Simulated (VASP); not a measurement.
# Band-edge properties of CuBiSeO, part 2 of 2

Aim: the gap of CuBiSeO, the masses at its band edges and their response to strain. The start is a computed cell from the Materials Project.

VASP 6.6.1, plane waves and PAW; the level of theory is named at each step.

Still holding for the runs below: This run has no spin polarisation, although Cu can carry a moment.

So far: Starting point; Relaxation of the atoms.

## (3) Bands on a dense mesh

Level of this step: LDA, no spin polarisation; plane waves and PAW (Cu, Bi_d, Se, O) (VASP).

A dense even mesh and a path are solved together, since either alone can miss a band edge.

File INCAR:

```
SYSTEM = CuBiSeO
PREC = Accurate
ENCUT = 520
EDIFF = 1E-06
NELM = 100
ISMEAR = 0
SIGMA = 0.02
LREAL = .FALSE.
ALGO = Normal
GGA = CA
NBANDS = 59
LORBIT = 11
LWAVE = .FALSE.
LCHARG = .FALSE.
KPAR = 8
ISIF = 2
```

File POSCAR:

```
CuBiSeO
1.0
    3.9497130000      0.0000000000      0.0000000000
    0.0000000000      3.9497130000      0.0000000000
    0.0000000000      0.0000000000      9.0675050000
Cu Bi Se O
2 2 2 2
Direct
    0.0000000000      0.0000000000      0.5000000000
    0.5000000000      0.5000000000      0.5000000000
    0.0000000000      0.5000000000      0.8627160189
    0.5000000000      0.0000000000      0.1372839811
    0.5000000000      0.0000000000      0.6677103666
    0.0000000000      0.5000000000      0.3322896334
    0.5000000000      0.5000000000      0.0000000000
    0.0000000000      0.0000000000      0.0000000000
```

File KPOINTS:

```
Automatic mesh
0
Gamma
10 10 6
0 0 0
```

File KPOINTS_OPT:

```
Line mode
24
Line-mode
Reciprocal
  0.00000000   0.00000000   0.00000000 GAMMA
  0.00000000   0.50000000   0.00000000 X

  0.00000000   0.50000000   0.00000000 X
  0.50000000   0.50000000   0.00000000 M

  0.50000000   0.50000000   0.00000000 M
  0.00000000   0.00000000   0.00000000 GAMMA

  0.00000000   0.00000000   0.00000000 GAMMA
  0.00000000   0.00000000   0.50000000 Z

  0.00000000   0.00000000   0.50000000 Z
  0.00000000   0.50000000   0.50000000 R

  0.00000000   0.50000000   0.50000000 R
  0.50000000   0.50000000   0.50000000 A

  0.50000000   0.50000000   0.50000000 A
  0.00000000   0.00000000   0.50000000 Z

  0.00000000   0.50000000   0.00000000 X
  0.00000000   0.50000000   0.50000000 R

  0.50000000   0.50000000   0.00000000 M
  0.50000000   0.50000000   0.50000000 A
```

Potentials, in the order of the species: Cu, Bi_d, Se and O (LDA family, release 64).

Launch:

```bash
$ mpirun -np 8 vasp_std
```

The program printed:

```text
[banner, memory and clock lines left out]
running    8 mpi-ranks, on    1 nodes
 distrk:  each k-point on    1 cores,    8 groups
 distr:  one band on    1 cores,    1 groups

 POSCAR found type information on POSCAR CuBiSeO
 POSCAR found :  4 types and       8 ions
 [... a notice as in an earlier step ...]

 LDA part: xc-table for (Slater(with rela. corr.)+CA(PZ))
 , standard interpolation
 POSCAR, INCAR and KPOINTS ok, starting setup
 FFT: planning ... GRIDC
 FFT: planning ... GRID_SOFT
 FFT: planning ... GRID
 WAVECAR not read
 entering main loop
       N       E                     dE             d eps       ncg     rms          rms(c)
DAV:   1     0.878750628122E+03    0.87875E+03   -0.33176E+04 10056   0.165E+03
DAV:   2     0.115295599834E+03   -0.76346E+03   -0.70980E+03  9960   0.458E+02
DAV:   3    -0.376472794531E+02   -0.15294E+03   -0.14317E+03 11136   0.197E+02
DAV:   4    -0.486112161579E+02   -0.10964E+02   -0.10759E+02 13045   0.569E+01
DAV:   5    -0.490529094985E+02   -0.44169E+00   -0.44134E+00 15312   0.123E+01    0.155E+01
DAV:   6    -0.457903267524E+02    0.32626E+01   -0.28440E+01 14936   0.749E+01    0.996E+00
DAV:   7    -0.436890121722E+02    0.21013E+01   -0.88437E+00 13368   0.572E+01    0.356E+00
DAV:   8    -0.437148085812E+02   -0.25796E-01   -0.15507E+00 13720   0.495E+00    0.170E+00
DAV:   9    -0.436864619662E+02    0.28347E-01   -0.76989E-02 15146   0.268E+00    0.642E-01
DAV:  10    -0.436826580627E+02    0.38039E-02   -0.53310E-02 13352   0.336E+00    0.331E-01
DAV:  11    -0.436811499737E+02    0.15081E-02   -0.93125E-03 15224   0.154E+00    0.905E-02
DAV:  12    -0.436813143341E+02   -0.16436E-03   -0.18785E-03 15208   0.538E-01    0.703E-02
DAV:  13    -0.436812025878E+02    0.11175E-03   -0.46974E-04 14960   0.297E-01    0.979E-03
DAV:  14    -0.436812057833E+02   -0.31955E-05   -0.52252E-05 14656   0.407E-02    0.744E-03
DAV:  15    -0.436812056607E+02    0.12268E-06   -0.42806E-06 11640   0.133E-02
   1 F= -.43681206E+02 E0= -.43681165E+02  d E =-.806661E-04
 Start KPOINTS_OPT (optional k-point list driver)
k-point batch [1-84\216]
       N       E                     dE             ncg
DAV:   1     0.539578926669E+05   -0.61716E+05    10102
DAV:   2    -0.917955884977E+04   -0.63137E+05     9928
DAV:   3    -0.219638259783E+05   -0.12784E+05    11081
DAV:   4    -0.228702565178E+05   -0.90643E+03    13012
DAV:   5    -0.229056709684E+05   -0.35414E+02    15200
DAV:   6    -0.229066343344E+05   -0.96337E+00    15308
DAV:   7    -0.229066635159E+05   -0.29182E-01    15176
DAV:   8    -0.229066650999E+05   -0.15840E-02    15984
DAV:   9    -0.229066651488E+05   -0.48894E-04    12616
DAV:  10    -0.229066651513E+05   -0.25271E-05     7760
DAV:  11    -0.229066651522E+05   -0.85088E-06     7576
[...]
k-point batch [169-216\216]
       N       E                     dE             ncg
DAV:   1     0.985128493733E+05   -0.81600E+05     5763
DAV:   2     0.625896767684E+05   -0.35923E+05     5712
DAV:   3     0.554249535154E+05   -0.71647E+04     6475
DAV:   4     0.549502290392E+05   -0.47472E+03     7380
DAV:   5     0.549314177079E+05   -0.18811E+02     8656
DAV:   6     0.549308962327E+05   -0.52148E+00     8632
DAV:   7     0.549308785896E+05   -0.17643E-01     8720
DAV:   8     0.549308777436E+05   -0.84598E-03     9024
DAV:   9     0.549308777161E+05   -0.27572E-04     7120
DAV:  10     0.549308777146E+05   -0.14322E-05     4456
DAV:  11     0.549308777142E+05   -0.43380E-06     4288
```

It took 7.3 min on 8 MPI ranks of AMD EPYC 7R43, shared host; peak memory 7.6 GiB; 59 min of CPU time.

OUTCAR, selected parts (step 3):

```text
 Found     84 irreducible k-points:

   k-points           NKPTS =     84   k-points in BZ     NKDIM =     84   number of bands    NBANDS=     59

   NELECT =      76.0000    total number of electrons

 E-fermi :   6.7597

 k-point     1 :       0.0000    0.0000    0.0000
  band No.  band energies     occupation
    ...
     34       5.2781      2.00000
     35       5.4154      2.00000
     36       5.9237      2.00000
     37       6.3938      2.00000
     38       6.3938      2.00000
     39       6.8275      0.00000
     40       7.5131      0.00000
     41       9.6375      0.00000
     42       9.6375      0.00000
     43      10.1018      0.00000
    ...

 k-point     2 :       0.1000    0.0000    0.0000
  band No.  band energies     occupation
    ...
     34       5.1710      2.00000
     35       5.5336      2.00000
     36       6.0034      2.00000
     37       6.2812      2.00000
     38       6.4286      2.00000
     39       7.2730      0.00000
     40       7.7481      0.00000
     41       9.0576      0.00000
     42       9.5986      0.00000
     43      10.1125      0.00000
    ...

  Total       -5.3499842     -5.3499842     -4.4874178      0.0000000     -0.0000000      0.0000000
  in kB      -60.5960342    -60.5960342    -50.8262662      0.0000000     -0.0000000      0.0000000
  external PRESSURE =     -57.3394449 kB  Pullay stress =       0.0000000 kB

 POSITION                                       TOTAL-FORCE (eV/Angst)
 -----------------------------------------------------------------------------------
      0.00000      0.00000      4.53375         0.000000      0.000000      0.000000
      1.97486      1.97486      4.53375        -0.000000      0.000000      0.000000
      0.00000      1.97486      7.82268        -0.000000      0.000000     -0.004721
      1.97486      0.00000      1.24482         0.000000      0.000000      0.004721
      1.97486      0.00000      6.05447        -0.000000      0.000000     -0.001620
      0.00000      1.97486      3.01304        -0.000000      0.000000      0.001620
      1.97486      1.97486      0.00000         0.000000     -0.000000      0.000000
      0.00000      0.00000      0.00000        -0.000000      0.000000      0.000000
 -----------------------------------------------------------------------------------
    total drift:                                0.000000      0.000000      0.000000

  FREE ENERGIE OF THE ION-ELECTRON SYSTEM (eV)
  ---------------------------------------------------
  free  energy   TOTEN  =       -43.6812056607 eV

  energy  without entropy=      -43.6811249946  energy(sigma->0) =      -43.68116533

 total charge
# of ion       s       p       d       tot
------------------------------------------
    1        0.354   0.323   9.280   9.957
    2        0.354   0.323   9.280   9.957
    3        1.633   0.898  10.003  12.534
    4        1.633   0.898  10.003  12.534
    5        1.450   2.344   0.049   3.843
    6        1.450   2.344   0.049   3.843
    7        1.570   3.373   0.000   4.943
    8        1.570   3.373   0.000   4.943
--------------------------------------------------
tot         10.015  13.874  38.665  62.554

[... 6 parts as in an earlier step ...]

[... 7 further parts left out ...]
```

Numbers from this step:

* electronic cycles: 15
* bands: 59
* irreducible k-points: 84
* Fermi energy: 6.760 eV
* pressure: -5.734 GPa

The electronic bands at the labelled points (eV, zero at the Fermi level; # counts the bands kept):

```tsv
point	#19	#20	#21	#22	#23	#24	#25	#26
Γ	-1.34	-0.84	-0.37	-0.37	0.07	0.75	2.88	2.88
X	-0.73	-0.73	-0.28	-0.28	1.68	1.68	2.88	2.88
M	-1.90	-1.90	-1.33	-1.33	0.43	0.43	2.50	2.50
Γ	-1.34	-0.84	-0.37	-0.37	0.07	0.75	2.88	2.88
Z	-1.34	-0.66	-0.05	-0.04	-0.04	0.19	2.18	2.18
R	-0.67	-0.67	-0.29	-0.29	1.54	1.54	2.94	2.94
A	-1.90	-1.90	-1.16	-1.16	1.33	1.33	2.36	2.36
Z	-1.34	-0.66	-0.05	-0.04	-0.04	0.19	2.18	2.18
jump to X	-0.73	-0.73	-0.28	-0.28	1.68	1.68	2.88	2.88
R	-0.67	-0.67	-0.29	-0.29	1.54	1.54	2.94	2.94
jump to M	-1.90	-1.90	-1.33	-1.33	0.43	0.43	2.50	2.50
A	-1.90	-1.90	-1.16	-1.16	1.33	1.33	2.36	2.36
```

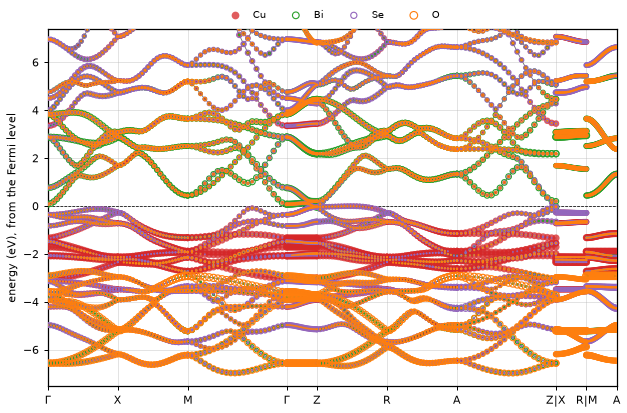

Electronic bands along the path; dots are coloured as in the legend, and their area grows with the weight.

Of the bands kept, 1 crosses the Fermi level on this path.

## (4) Bands with spin-orbit coupling

This step: LDA, spin-orbit coupling, no spin polarisation; plane waves and PAW (Cu, Bi_d, Se, O) (VASP 6.6.1).

Spin-orbit coupling can split and shift the band edges, more so for heavy elements, so the bands are solved again with spinors.

INCAR: that of step 3 with these lines changed.

```diff
@@ -10,3 +10,9 @@
 GGA = CA
-NBANDS = 59
+LNONCOLLINEAR = .TRUE.
+MAGMOM = 0 0 0 0 0 0 0 0 0 0 0 0 0 0 0 0 0 0 0 0 0 0 0 0
+NBANDS = 94
+GGA_COMPAT = .FALSE.
+LASPH = .TRUE.
+LSORBIT = .TRUE.
+LMAXMIX = 4
 LORBIT = 11
```

POSCAR is that of step 3.

File KPOINTS:

```
Automatic mesh
0
Gamma
8 8 4
0 0 0
```

KPOINTS_OPT: that of step 3 with these lines changed.

```diff
@@ -1,3 +1,3 @@
 Line mode
-24
+16
 Line-mode
```

Launch:

```bash
$ mpirun -np 8 vasp_ncl
```

The program printed:

```text
[... set-up lines as in an earlier step ...]
 entering main loop
       N       E                     dE             d eps       ncg     rms          rms(c)
DAV:   1     0.101128162190E+04    0.10113E+04   -0.33629E+04  8492   0.208E+03
DAV:   2     0.183728568573E+03   -0.82755E+03   -0.79395E+03  8508   0.599E+02
DAV:   3    -0.212297725406E+02   -0.20496E+03   -0.19248E+03  9590   0.279E+02
DAV:   4    -0.488983270109E+02   -0.27669E+02   -0.26781E+02 12432   0.103E+02
DAV:   5    -0.500810206375E+02   -0.11827E+01   -0.11669E+01 13240   0.245E+01    0.164E+01
DAV:   6    -0.481433503284E+02    0.19377E+01   -0.54522E+01 13408   0.110E+02    0.117E+01
DAV:   7    -0.447450661458E+02    0.33983E+01   -0.14214E+01 11264   0.797E+01    0.443E+00
DAV:   8    -0.448536582735E+02   -0.10859E+00   -0.44894E+00 13560   0.182E+01    0.204E+00
DAV:   9    -0.448251754008E+02    0.28483E-01   -0.42528E-01 12410   0.957E+00    0.555E-01
DAV:  10    -0.448261595823E+02   -0.98418E-03   -0.98809E-02 11616   0.525E+00    0.447E-01
DAV:  11    -0.448227158779E+02    0.34437E-02   -0.21487E-02 12624   0.235E+00    0.998E-02
DAV:  12    -0.448228479980E+02   -0.13212E-03   -0.22001E-03 12640   0.365E-01    0.483E-02
DAV:  13    -0.448228692803E+02   -0.21282E-04   -0.31827E-04 13054   0.191E-01    0.277E-02
DAV:  14    -0.448228609610E+02    0.83194E-05   -0.67434E-05 13704   0.922E-02    0.134E-02
DAV:  15    -0.448228615692E+02   -0.60822E-06   -0.10627E-05 11830   0.276E-02    0.106E-02
DAV:  16    -0.448228602335E+02    0.13357E-05   -0.51143E-06  9688   0.343E-02    0.338E-03
DAV:  17    -0.448228601187E+02    0.11481E-06   -0.79065E-07  5378   0.916E-03
   1 F= -.44822860E+02 E0= -.44822774E+02  d E =-.172428E-03  mag=     0.0000    -0.0000     0.0000
 Start KPOINTS_OPT (optional k-point list driver)
k-point batch [1-45\144]
       N       E                     dE             ncg
DAV:   1     0.346292232407E+05   -0.36250E+05     8488
DAV:   2    -0.218157898303E+04   -0.36811E+05     8468
DAV:   3    -0.111269537763E+05   -0.89454E+04     9264
DAV:   4    -0.122746222130E+05   -0.11477E+04    12200
DAV:   5    -0.123221929568E+05   -0.47571E+02    13008
DAV:   6    -0.123234273577E+05   -0.12344E+01    12944
DAV:   7    -0.123234821409E+05   -0.54783E-01    13564
DAV:   8    -0.123234853304E+05   -0.31895E-02    13214
DAV:   9    -0.123234855401E+05   -0.20973E-03    13178
DAV:  10    -0.123234855551E+05   -0.14939E-04     9654
DAV:  11    -0.123234855563E+05   -0.12125E-05     6740
DAV:  12    -0.123234855567E+05   -0.39687E-06     6044
[...]
k-point batch [136-144\144]
       N       E                     dE             ncg
DAV:   1     0.709659293789E+05   -0.17362E+05     1692
DAV:   2     0.636465253550E+05   -0.73194E+04     1692
DAV:   3     0.619703303446E+05   -0.16762E+04     1890
DAV:   4     0.617802386962E+05   -0.19009E+03     2408
DAV:   5     0.617735962270E+05   -0.66425E+01     2536
DAV:   6     0.617734067231E+05   -0.18950E+00     2564
DAV:   7     0.617733970200E+05   -0.97031E-02     2728
DAV:   8     0.617733963716E+05   -0.64837E-03     2644
DAV:   9     0.617733963193E+05   -0.52384E-04     2456
DAV:  10     0.617733963144E+05   -0.48647E-05     1948
DAV:  11     0.617733963139E+05   -0.49720E-06     1328
```

The job ended after 15 min (8 MPI ranks; peak memory 12 GiB; 2.1 h of CPU time).

OUTCAR, selected parts (step 4):

```text
 Found     45 irreducible k-points:

   k-points           NKPTS =     45   k-points in BZ     NKDIM =     45   number of bands    NBANDS=     94

   NELECT =      76.0000    total number of electrons

 E-fermi :   6.6711

 k-point     1 :       0.0000    0.0000    0.0000
  band No.  band energies     occupation
    ...
     74       6.1992      1.00000
     75       6.4589      1.00000
     76       6.4589      1.00000
     77       6.6632      0.71305
     78       6.6632      0.71305
     79       7.2640      0.00000
     80       7.2640      0.00000
     81       9.2080      0.00000
     82       9.2080      0.00000
     83       9.9893      0.00000
    ...

 k-point     2 :       0.1250    0.0000    0.0000
  band No.  band energies     occupation
    ...
     72       5.8729      1.00000
     73       6.1514      1.00000
     74       6.1514      1.00000
     75       6.4096      1.00000
     76       6.4096      1.00000
     77       7.2701      0.00000
     78       7.2701      0.00000
     79       7.4398      0.00000
     80       7.4398      0.00000
     81       8.8590      0.00000
    ...

  Total       -4.9081431     -4.9081431     -4.1427690      0.0000000      0.0000000      0.0000000
  in kB      -55.5915666    -55.5915666    -46.9226374      0.0000000      0.0000000      0.0000000
  external PRESSURE =     -52.7019236 kB  Pullay stress =       0.0000000 kB

 POSITION                                       TOTAL-FORCE (eV/Angst)
 -----------------------------------------------------------------------------------
      0.00000      0.00000      4.53375        -0.000000     -0.000000     -0.000000
      1.97486      1.97486      4.53375         0.000000     -0.000000     -0.000000
      0.00000      1.97486      7.82268        -0.000000     -0.000000      0.004785
      1.97486      0.00000      1.24482         0.000000     -0.000000     -0.004785
      1.97486      0.00000      6.05447        -0.000000     -0.000000     -0.109054
      0.00000      1.97486      3.01304        -0.000000     -0.000000      0.109054
      1.97486      1.97486      0.00000        -0.000000      0.000000     -0.000000
      0.00000      0.00000      0.00000        -0.000000     -0.000000     -0.000000
 -----------------------------------------------------------------------------------
    total drift:                                0.000000      0.000000      0.000000

  FREE ENERGIE OF THE ION-ELECTRON SYSTEM (eV)
  ---------------------------------------------------
  free  energy   TOTEN  =       -44.8228601187 eV

  energy  without entropy=      -44.8226876907  energy(sigma->0) =      -44.82277390

 Spin-Orbit-Coupling matrix elements
 Ion:    1  E_soc:     -0.0101659
 Ion:    2  E_soc:     -0.0101659
 Ion:    3  E_soc:     -1.1621038
 Ion:    4  E_soc:     -1.1621038
 Ion:    5  E_soc:     -0.0405404
 Ion:    6  E_soc:     -0.0405404
 Ion:    7  E_soc:     -0.0007705
 Ion:    8  E_soc:     -0.0007705

 total charge
# of ion       s       p       d       tot
------------------------------------------
    1        0.356   0.324   9.274   9.953
    2        0.356   0.324   9.274   9.953
    3        1.625   0.927  10.004  12.555
    4        1.625   0.927  10.004  12.555
    5        1.453   2.338   0.049   3.839
    6        1.453   2.338   0.049   3.839
    7        1.573   3.363   0.000   4.936
    8        1.573   3.363   0.000   4.936
--------------------------------------------------
tot         10.013  13.902  38.652  62.567

 magnetization (x)
# of ion       s       p       d       tot
------------------------------------------
    1        0.000   0.000   0.000   0.000
    2        0.000   0.000   0.000   0.000
    3        0.000   0.000   0.000   0.000
    4        0.000   0.000   0.000   0.000
    5        0.000  -0.000   0.000  -0.000
    6        0.000  -0.000   0.000  -0.000
    7        0.000   0.000   0.000   0.000
    8        0.000   0.000   0.000   0.000
--------------------------------------------------
tot          0.000  -0.000   0.000  -0.000

 magnetization (y)
# of ion       s       p       d       tot
------------------------------------------
    1       -0.000   0.000   0.000  -0.000
    2       -0.000  -0.000   0.000  -0.000
    3        0.000   0.000   0.000   0.000
    4        0.000   0.000   0.000   0.000
    5       -0.000  -0.000   0.000  -0.000
    6        0.000  -0.000   0.000  -0.000
    7        0.000   0.000   0.000   0.000
    8        0.000  -0.000   0.000  -0.000
--------------------------------------------------
tot         -0.000   0.000   0.000   0.000

 magnetization (z)
# of ion       s       p       d       tot
------------------------------------------
    1        0.000   0.000   0.000   0.000
    2        0.000   0.000  -0.000  -0.000
    3        0.000   0.000   0.000   0.000
    4        0.000   0.000   0.000   0.000
    5        0.000   0.000   0.000   0.000
    6        0.000   0.000   0.000   0.000
    7        0.000  -0.000   0.000  -0.000
    8        0.000   0.000   0.000   0.000
--------------------------------------------------
tot          0.000   0.000   0.000   0.000

[... 8 parts as in an earlier step ...]

[... 5 further parts left out ...]
```

LASPH is switched on together with spin-orbit coupling, so the change from the scalar run holds both.

This step gave:

| Item | Value |
| --- | --- |
| electronic cycles | 17 |
| bands | 94 |
| irreducible k-points | 45 |
| free energy (TOTEN) | -44.82 eV |
| energy at zero smearing | -44.82 eV |
| Fermi energy | 6.671 eV |
| pressure | -5.270 GPa |

The spin moment in the PAW sphere vanishes on all atoms.

On-site spin-orbit energy by atom:

```tsv
atom	on-site spin-orbit energy (eV)
Cu1	-0.01
Cu2	-0.01
Bi3	-1.16
Bi4	-1.16
Se5	-0.04
Se6	-0.04
O7	0.00
O8	0.00
```

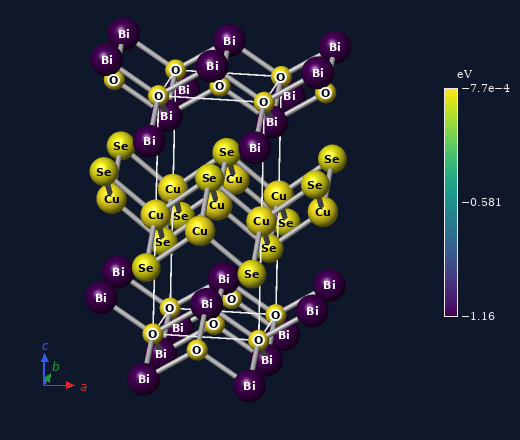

Atoms coloured by on-site spin-orbit energy. Some periodic images of atoms are drawn too.

Electronic bands along the path, in eV, zero at the Fermi level; # counts the bands kept:

```tsv
point	#41	#42	#43	#44	#45	#46	#47	#48
Γ	-0.47	-0.47	-0.21	-0.21	-0.01	-0.01	0.59	0.59
X	-0.28	-0.28	-0.28	-0.28	1.39	1.39	1.39	1.39
M	-1.34	-1.34	-1.34	-1.34	0.35	0.35	0.35	0.35
Γ	-0.47	-0.47	-0.21	-0.21	-0.01	-0.01	0.59	0.59
Z	-0.22	-0.22	-0.20	-0.20	0.05	0.05	0.22	0.22
R	-0.30	-0.30	-0.30	-0.30	1.30	1.30	1.30	1.30
A	-1.17	-1.17	-1.17	-1.17	1.09	1.09	1.09	1.09
Z	-0.22	-0.22	-0.20	-0.20	0.05	0.05	0.22	0.22
jump to X	-0.28	-0.28	-0.28	-0.28	1.39	1.39	1.39	1.39
R	-0.30	-0.30	-0.30	-0.30	1.30	1.30	1.30	1.30
jump to M	-1.34	-1.34	-1.34	-1.34	0.35	0.35	0.35	0.35
A	-1.17	-1.17	-1.17	-1.17	1.09	1.09	1.09	1.09
```

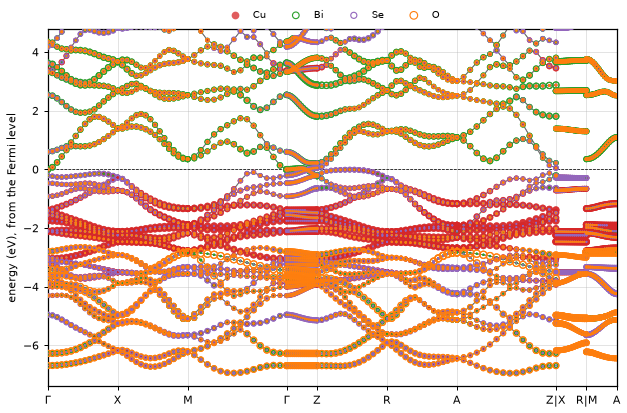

Electronic bands along the path; dots are coloured as in the legend, and their area grows with the weight.

Force by atom:

```tsv
atom	x (eV/Å)	y (eV/Å)	z (eV/Å)	size
Cu1	0.000	0.000	0.000	0.000
Cu2	0.000	0.000	0.000	0.000
Bi3	0.000	0.000	0.005	0.005
Bi4	0.000	0.000	-0.005	0.005
Se5	0.000	0.000	-0.109	0.109
Se6	0.000	0.000	0.109	0.109
O7	0.000	0.000	0.000	0.000
O8	0.000	0.000	0.000	0.000
```

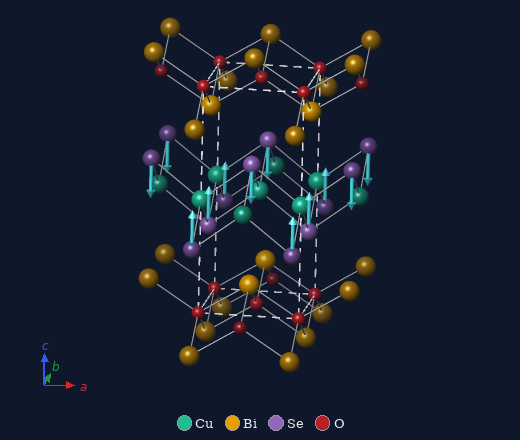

Force as arrows, the longest 0.109 eV/Å. Some periodic images of atoms are drawn too.

The largest force, 0.11 eV/Å, shows that the atoms would still move at this level, mesh and basis. At -5.3 GPa the cell is away from the equilibrium volume of this level: left free, it would shrink.

## (5) Outcome

```
gap, LDA                     : none
gap with spin-orbit coupling : none
```

**Reading.** At this level the bands overlap or touch. Masses were not obtained, since there is no gap at this level. The strain response was not obtained, since there is no gap at this level.

[Lines on the potential files, build, host, timing and source positions are cut from VASP's logs without a mark.]

[Logs are printed without paths, hosts, clocks, repeated set-up lines and the standing remarks that a program may print on its own settings, such as how far it seeks lower states.]

[Hosts, paths, dates, database ids (printed as entryN), source tags and the programs' standing remarks are cut or masked in the printed files.]

[In band tables of VASP the shares of atoms and orbitals are scaled to a sum of 1 inside the atoms' spheres.]
